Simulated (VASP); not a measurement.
**Band-edge properties of GaN**

Aim: the gap of GaN, the masses at its band edges and their response to strain. The start is a computed cell from the Materials Project.

Main program and level: VASP 6.6.1; LDA; plane waves and PAW (Ga_d, N), in the first sound run; inputs show where later runs differ.

### Step 1. The starting structure

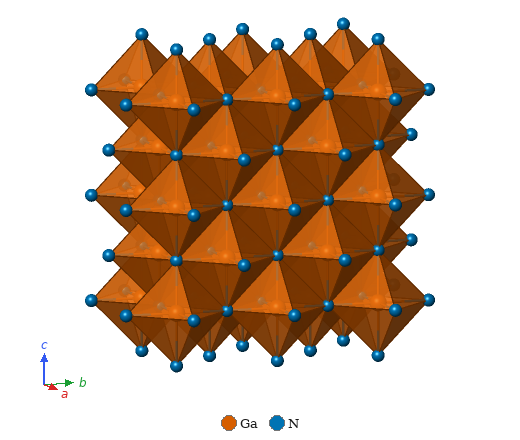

The cell as given, slightly off an axis (gallium orange, nitrogen blue). 1×2×2 cells are drawn. This picture shows the conventional cell, with its axes. Some periodic images of atoms are drawn too.

### Step 2. Relaxation of the atoms

The cell is kept as given; the atoms are relaxed first, so that no residual force shifts the band edges.

INCAR

```
SYSTEM = GaN
PREC = Accurate
ENCUT = 520
EDIFF = 1E-06
NELM = 100
ISMEAR = 0
SIGMA = 0.02
LREAL = .FALSE.
ALGO = Normal
GGA = CA
NBANDS = 15
LORBIT = 11
LWAVE = .FALSE.
LCHARG = .FALSE.
KPAR = 4
IBRION = 2
NSW = 40
ISIF = 2
EDIFFG = -0.005
```

POSCAR

```
GaN
1.0
    0.0000000000      2.1352350000      2.1352350000
    2.1352350000      0.0000000000      2.1352350000
    2.1352350000      2.1352350000      0.0000000000
Ga N
1 1
Direct
    0.0000000000      0.0000000000      0.0000000000
    0.5000000000      0.5000000000      0.5000000000
```

KPOINTS

```
Automatic mesh
0
Gamma
12 12 12
0 0 0
```

Potentials, in the order of the species: Ga_d and N (LDA family, release 64).

Command:

```
$ mpirun -np 4 vasp_std
```

The log of the run:

```text
[banner, memory and clock lines left out]
running    4 mpi-ranks, on    1 nodes
 distrk:  each k-point on    1 cores,    4 groups
 distr:  one band on    1 cores,    1 groups

 POSCAR found type information on POSCAR GaN
 POSCAR found :  2 types and       2 ions
 LDA part: xc-table for (Slater(with rela. corr.)+CA(PZ))
 , standard interpolation
 POSCAR, INCAR and KPOINTS ok, starting setup
 FFT: planning ... GRIDC
 FFT: planning ... GRID_SOFT
 FFT: planning ... GRID
 WAVECAR not read
 entering main loop
       N       E                     dE             d eps       ncg     rms          rms(c)
DAV:   1     0.743196602844E+02    0.74320E+02   -0.93579E+03  2448   0.222E+03
DAV:   2    -0.997291195155E+01   -0.84293E+02   -0.78297E+02  2468   0.328E+02
DAV:   3    -0.147655349455E+02   -0.47926E+01   -0.47715E+01  2356   0.663E+01
DAV:   4    -0.148099630742E+02   -0.44428E-01   -0.44415E-01  2739   0.666E+00
DAV:   5    -0.148104601822E+02   -0.49711E-03   -0.49710E-03  2525   0.666E-01    0.704E+00
DAV:   6    -0.130976723951E+02    0.17128E+01   -0.47100E+00  3032   0.420E+01    0.242E+00
DAV:   7    -0.130646600777E+02    0.33012E-01   -0.18361E-01  2461   0.531E+00    0.147E+00
DAV:   8    -0.130403274421E+02    0.24333E-01   -0.49459E-02  2521   0.225E+00    0.522E-01
DAV:   9    -0.130387049769E+02    0.16225E-02   -0.60777E-03  2700   0.146E+00    0.136E-01
DAV:  10    -0.130386515246E+02    0.53452E-04   -0.55102E-04  2539   0.239E-01    0.582E-02
DAV:  11    -0.130386453714E+02    0.61532E-05   -0.24309E-05  2655   0.530E-02    0.479E-03
DAV:  12    -0.130386455352E+02   -0.16379E-06   -0.13853E-06  2245   0.174E-02
   1 F= -.13038646E+02 E0= -.13038646E+02  d E =-.130386E+02
 curvature:   0.00 expect dE= 0.000E+00 dE for cont linesearch  0.000E+00
 trial: gam= 0.00000 g(F)=  0.416E-59 g(S)=  0.000E+00 ort = 0.000E+00 (trialstep = 0.100E+01)
 search vector abs. value=  0.100E-09
 reached required accuracy - stopping structural energy minimisation
```

Wall time 3.2 s (4 MPI ranks of Intel Xeon Platinum 8488C (Sapphire Rapids), shared host); peak memory 0.52 GiB; 9.9 s of CPU time.

The logs omit lines about the potential files and the build; timing stands in the text.

Parts of OUTCAR (step 2):

```text
ion  position               nearest neighbor table
   1  0.000  0.000  0.000-   2 2.14   2 2.14   2 2.14   2 2.14   2 2.14   2 2.14
   2  0.500  0.500  0.500-   1 2.14   1 2.14   1 2.14   1 2.14   1 2.14   1 2.14

  LATTYP: Found a face centered cubic cell.
 ALAT       =     4.2704700000

 Subroutine GETGRP returns: Found 48 space group operations
 (whereof 48 operations were pure point group operations)

The static configuration has the point symmetry O_h .

 Found     72 irreducible k-points:

   k-points           NKPTS =     72   k-points in BZ     NKDIM =     72   number of bands    NBANDS=     15

   dimension x,y,z NGX =    24 NGY =   24 NGZ =   24
   dimension x,y,z NGXF=    48 NGYF=   48 NGZF=   48

   ENCUT  =  520.0 eV  38.22 Ry    6.18 a.u.   5.61  5.61  5.61*2*pi/ulx,y,z

   NELECT =      18.0000    total number of electrons

 k-points in reciprocal lattice and weights: Automatic mesh
   0.00000000  0.00000000  0.00000000       0.001
   0.08333333  0.00000000  0.00000000       0.005
   0.16666667  0.00000000  0.00000000       0.005
   0.25000000  0.00000000  0.00000000       0.005
   0.33333333  0.00000000  0.00000000       0.005
   0.41666667  0.00000000  0.00000000       0.005
   0.50000000  0.00000000  0.00000000       0.002
   0.08333333  0.08333333  0.00000000       0.003
   0.16666667  0.08333333  0.00000000       0.014
[...]
-0.33333333  0.50000000  0.16666667       0.007
  -0.25000000  0.50000000  0.25000000       0.003

 average (electrostatic) potential at core
       1 -63.2799       2 -59.9008

 E-fermi :   7.3973

 k-point     1 :       0.0000    0.0000    0.0000
  band No.  band energies     occupation
    ...
      5      -6.7240      2.00000
      6      -6.7240      2.00000
      7       6.7977      2.00000
      8       6.7977      2.00000
      9       6.7977      2.00000
     10       9.2449      0.00000
     11      21.7661      0.00000
     12      21.7661      0.00000
     13      21.7661      0.00000
     14      22.3818      0.00000
    ...

 k-point     2 :       0.0833    0.0000    0.0000
  band No.  band energies     occupation
    ...
      5      -6.7326      2.00000
      6      -6.7326      2.00000
      7       5.9014      2.00000
      8       6.8117      2.00000
      9       6.8117      2.00000
     10       9.9901      0.00000
     11      19.7132      0.00000
     12      21.0058      0.00000
     13      21.0058      0.00000
     14      22.5463      0.00000
    ...

 k-point     3 :       0.1667    0.0000    0.0000
  band No.  band energies     occupation
    ...
      5      -6.7329      2.00000
      6      -6.7329      2.00000
      7       4.2881      2.00000
      8       6.8546      2.00000
      9       6.8546      2.00000
     10      11.1098      0.00000
     11      17.7831      0.00000
     12      19.5690      0.00000
     13      19.5690      0.00000
     14      22.3622      0.00000
    ...

  Total       -1.5263601     -1.5263601     -1.5263601      0.0000000      0.0000000      0.0000000
  in kB     -125.6031563   -125.6031563   -125.6031563      0.0000000      0.0000000      0.0000000
  external PRESSURE =    -125.6031563 kB  Pullay stress =       0.0000000 kB

  energy-cutoff  :      520.00
  volume of cell :       19.47
      direct lattice vectors                 reciprocal lattice vectors
     0.000000000  2.135235000  2.135235000    -0.234166263  0.234166263  0.234166263
     2.135235000  0.000000000  2.135235000     0.234166263 -0.234166263  0.234166263
     2.135235000  2.135235000  0.000000000     0.234166263  0.234166263 -0.234166263

 POSITION                                       TOTAL-FORCE (eV/Angst)
 -----------------------------------------------------------------------------------
      0.00000      0.00000      0.00000         0.000000      0.000000      0.000000
      2.13524      2.13524      2.13524        -0.000000     -0.000000     -0.000000
 -----------------------------------------------------------------------------------
    total drift:                                0.000000     -0.000000     -0.000000

  FREE ENERGIE OF THE ION-ELECTRON SYSTEM (eV)
  ---------------------------------------------------
  free  energy   TOTEN  =       -13.0386455352 eV

  energy  without entropy=      -13.0386455352  energy(sigma->0) =      -13.03864554

 reached required accuracy - stopping structural energy minimisation

 total charge
# of ion       s       p       d       tot
------------------------------------------
    1        0.728   0.722  10.175  11.625
    2        1.229   2.432   0.000   3.661
--------------------------------------------------
tot          1.957   3.154  10.175  15.286

[... 3 further parts left out ...]
```

CONTCAR:

```
GaN
   1.00000000000000
     0.0000000000000000    2.1352350000000002    2.1352350000000002
     2.1352350000000002    0.0000000000000000    2.1352350000000002
     2.1352350000000002    2.1352350000000002    0.0000000000000000
  Ga              N
     1     1
Direct
     0.0000000000000000    0.0000000000000000    0.0000000000000000
     0.5000000000000000    0.5000000000000000    0.5000000000000000
```

The gap is read on the k-mesh alone, so it is an upper bound where the band edges lie off the mesh. The run keeps the 48 symmetry operations of its start, so it cannot find a distortion of lower symmetry.

The forces vanish from the start, and no atom moves.

Numbers from this step:

* SCF cycles: 12
* electrons: 18
* bands: 15
* irreducible k-points: 72
* symmetry operations: 48
* free energy (TOTEN): -13.04 eV
* Fermi energy: 7.397 eV
* pressure: -12.56 GPa
* metallic: no
* valence top at k: -0.1667, 0.1667, 0
* conduction bottom at k: 0.5, 0.5, 0
* least direct gap at k: 0, 0, 0
* gap on the k-mesh: 0.2154 eV
* least direct gap on the k-mesh: 2.447 eV

### Step 3. Bands on a dense mesh

A dense even mesh and a path are solved together, since either alone can miss a band edge.

Changes to INCAR since step 2:

```diff
@@ -10,3 +10,3 @@
 GGA = CA
-NBANDS = 15
+NBANDS = 21
 LORBIT = 11
@@ -15,5 +15,2 @@
 KPAR = 4
-IBRION = 2
-NSW = 40
 ISIF = 2
-EDIFFG = -0.005
```

POSCAR is that of step 2.

KPOINTS

```
Automatic mesh
0
Gamma
16 16 16
0 0 0
```

KPOINTS_OPT

```
Line mode
24
Line-mode
Reciprocal
  0.00000000   0.00000000   0.00000000 GAMMA
  0.50000000   0.00000000   0.50000000 X

  0.50000000   0.00000000   0.50000000 X
  0.50000000   0.25000000   0.75000000 W

  0.50000000   0.25000000   0.75000000 W
  0.37500000   0.37500000   0.75000000 K

  0.37500000   0.37500000   0.75000000 K
  0.00000000   0.00000000   0.00000000 GAMMA

  0.00000000   0.00000000   0.00000000 GAMMA
  0.50000000   0.50000000   0.50000000 L

  0.50000000   0.50000000   0.50000000 L
  0.62500000   0.25000000   0.62500000 U

  0.62500000   0.25000000   0.62500000 U
  0.50000000   0.25000000   0.75000000 W

  0.50000000   0.25000000   0.75000000 W
  0.50000000   0.50000000   0.50000000 L

  0.50000000   0.50000000   0.50000000 L
  0.37500000   0.37500000   0.75000000 K

  0.62500000   0.25000000   0.62500000 U
  0.50000000   0.00000000   0.50000000 X
```

Command:

```
$ mpirun -np 4 vasp_std
```

The log of the run:

```text
[... set-up lines as in an earlier step ...]
 entering main loop
       N       E                     dE             d eps       ncg     rms          rms(c)
DAV:   1     0.972654505474E+02    0.97265E+02   -0.83025E+03  7485   0.160E+03
DAV:   2    -0.687811483755E+01   -0.10414E+03   -0.94362E+02  6329   0.321E+02
DAV:   3    -0.147260829304E+02   -0.78480E+01   -0.77614E+01  7055   0.641E+01
DAV:   4    -0.148099564024E+02   -0.83873E-01   -0.83846E-01  6898   0.684E+00
DAV:   5    -0.148104692234E+02   -0.51282E-03   -0.51281E-03  7265   0.535E-01    0.704E+00
DAV:   6    -0.130963236062E+02    0.17141E+01   -0.30276E+00  8953   0.300E+01    0.239E+00
DAV:   7    -0.130655744420E+02    0.30749E-01   -0.17548E-01  6642   0.386E+00    0.149E+00
DAV:   8    -0.130412979027E+02    0.24277E-01   -0.49277E-02  7289   0.168E+00    0.636E-01
DAV:   9    -0.130387540250E+02    0.25439E-02   -0.54692E-03  6803   0.969E-01    0.150E-01
DAV:  10    -0.130387205989E+02    0.33426E-04   -0.48305E-04  7177   0.145E-01    0.113E-01
DAV:  11    -0.130387077153E+02    0.12884E-04   -0.18314E-05  7184   0.332E-02    0.202E-02
DAV:  12    -0.130387076506E+02    0.64669E-07   -0.20714E-07  5503   0.408E-03
   1 F= -.13038708E+02 E0= -.13038708E+02  d E =-.174136E-16
 Start KPOINTS_OPT (optional k-point list driver)
k-point batch [1-145\240]
       N       E                     dE             ncg
DAV:   1     0.816731933829E+04   -0.86066E+05     7498
DAV:   2    -0.712549909250E+04   -0.15293E+05     6305
DAV:   3    -0.826980046681E+04   -0.11443E+04     7112
DAV:   4    -0.828172047097E+04   -0.11920E+02     6937
DAV:   5    -0.828178789148E+04   -0.67421E-01     7074
DAV:   6    -0.828178916826E+04   -0.12768E-02     7307
DAV:   7    -0.828178919960E+04   -0.31345E-04     7073
DAV:   8    -0.828178920046E+04   -0.85493E-06     5381
k-point batch [146-240\240]
       N       E                     dE             ncg
DAV:   1     0.341604513633E+05   -0.75452E+05     4910
DAV:   2     0.242834916095E+05   -0.98770E+04     4135
DAV:   3     0.235439500440E+05   -0.73954E+03     4747
DAV:   4     0.235361309804E+05   -0.78191E+01     4620
DAV:   5     0.235360858109E+05   -0.45170E-01     4812
DAV:   6     0.235360849279E+05   -0.88298E-03     4743
DAV:   7     0.235360849042E+05   -0.23730E-04     4839
DAV:   8     0.235360849036E+05   -0.56917E-06     3630
```

It took 12 s on 4 MPI ranks; peak memory 0.78 GiB; 46 s of CPU time.

OUTCAR, selected parts (step 3):

```text
The static configuration has the point symmetry O_h .

 Found    145 irreducible k-points:

   k-points           NKPTS =    145   k-points in BZ     NKDIM =    145   number of bands    NBANDS=     21

   NELECT =      18.0000    total number of electrons

 E-fermi :   7.4111

 k-point     1 :       0.0000    0.0000    0.0000
  band No.  band energies     occupation
    ...
      5      -6.7242      2.00000
      6      -6.7242      2.00000
      7       6.7972      2.00000
      8       6.7972      2.00000
      9       6.7972      2.00000
     10       9.2445      0.00000
     11      21.7661      0.00000
     12      21.7661      0.00000
     13      21.7661      0.00000
     14      22.3818      0.00000
    ...

 k-point     2 :       0.0625    0.0000    0.0000
  band No.  band energies     occupation
    ...
      5      -6.7294      2.00000
      6      -6.7294      2.00000
      7       6.2419      2.00000
      8       6.8050      2.00000
      9       6.8050      2.00000
     10       9.7157      0.00000
     11      20.2785      0.00000
     12      21.3025      0.00000
     13      21.3025      0.00000
     14      22.5727      0.00000
    ...

  Total       -1.5148747     -1.5148747     -1.5148747     -0.0000000      0.0000000     -0.0000000
  in kB     -124.6580292   -124.6580292   -124.6580292     -0.0000000      0.0000000     -0.0000000
  external PRESSURE =    -124.6580292 kB  Pullay stress =       0.0000000 kB

 POSITION                                       TOTAL-FORCE (eV/Angst)
 -----------------------------------------------------------------------------------
      0.00000      0.00000      0.00000         0.000000      0.000000      0.000000
      2.13524      2.13524      2.13524         0.000000     -0.000000      0.000000
 -----------------------------------------------------------------------------------
    total drift:                                0.000000     -0.000000     -0.000000

  FREE ENERGIE OF THE ION-ELECTRON SYSTEM (eV)
  ---------------------------------------------------
  free  energy   TOTEN  =       -13.0387076506 eV

  energy  without entropy=      -13.0387076506  energy(sigma->0) =      -13.03870765

[... 7 parts as in an earlier step ...]

[... 6 further parts left out ...]
```

This step gave:

```yaml
bands: 21
irreducible_k_points: 145
fermi_energy: 7.411 eV
pressure: -12.47 GPa
least_gap_on_mesh_and_path: 0.2124 eV
least_direct_gap_on_mesh_and_path: 2.447 eV
valence_top_at_k: 0.1793, 0.1793, 0.3587
```

Electronic bands along the path, in eV, zero at the valence-band top; v1 is the highest filled band, c1 the lowest empty one:

```csv
point,v3,v2,v1,c1,c2
Γ,-0.51,-0.51,-0.51,1.94,14.46
X,-6.95,-2.97,-2.97,0.21,7.72
W,-5.22,-5.22,-4.66,4.73,9.44
K,-6.01,-5.71,-2.08,2.83,8.69
Γ,-0.51,-0.51,-0.51,1.94,14.46
L,-8.19,-0.18,-0.18,4.52,8.71
U,-6.01,-5.71,-2.08,2.83,8.69
W,-5.22,-5.22,-4.66,4.73,9.44
L,-8.19,-0.18,-0.18,4.52,8.71
K,-6.01,-5.71,-2.08,2.83,8.69
jump to U,-6.01,-5.71,-2.08,2.83,8.69
X,-6.95,-2.97,-2.97,0.21,7.72
```

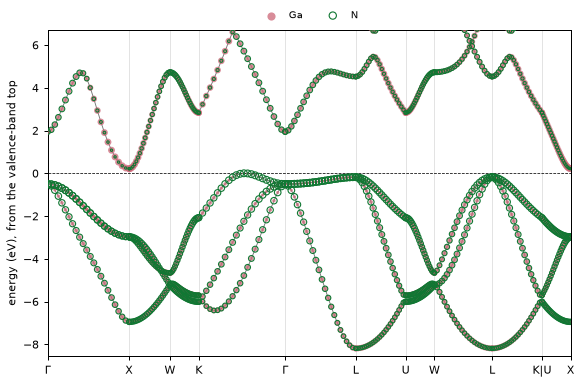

Electronic bands along the path; dots are coloured as in the legend, and their area grows with the weight.

On this path the gap is indirect, 0.21 eV, with the valence top between K and Γ and the conduction bottom at X. The least direct gap is 2.45 eV.

(Part 1 of 7 ends here.)

[Lines on the potential files, build, host, timing and source positions are cut from VASP's logs without a mark.]

[Logs are printed without paths, hosts, clocks, repeated set-up lines and the standing remarks that a program may print on its own settings, such as how far it seeks lower states.]

[Hosts, paths, dates, database ids (printed as entryN), source tags and the programs' standing remarks are cut or masked in the printed files.]

[In band tables of VASP the shares of atoms and orbitals are scaled to a sum of 1 inside the atoms' spheres.]
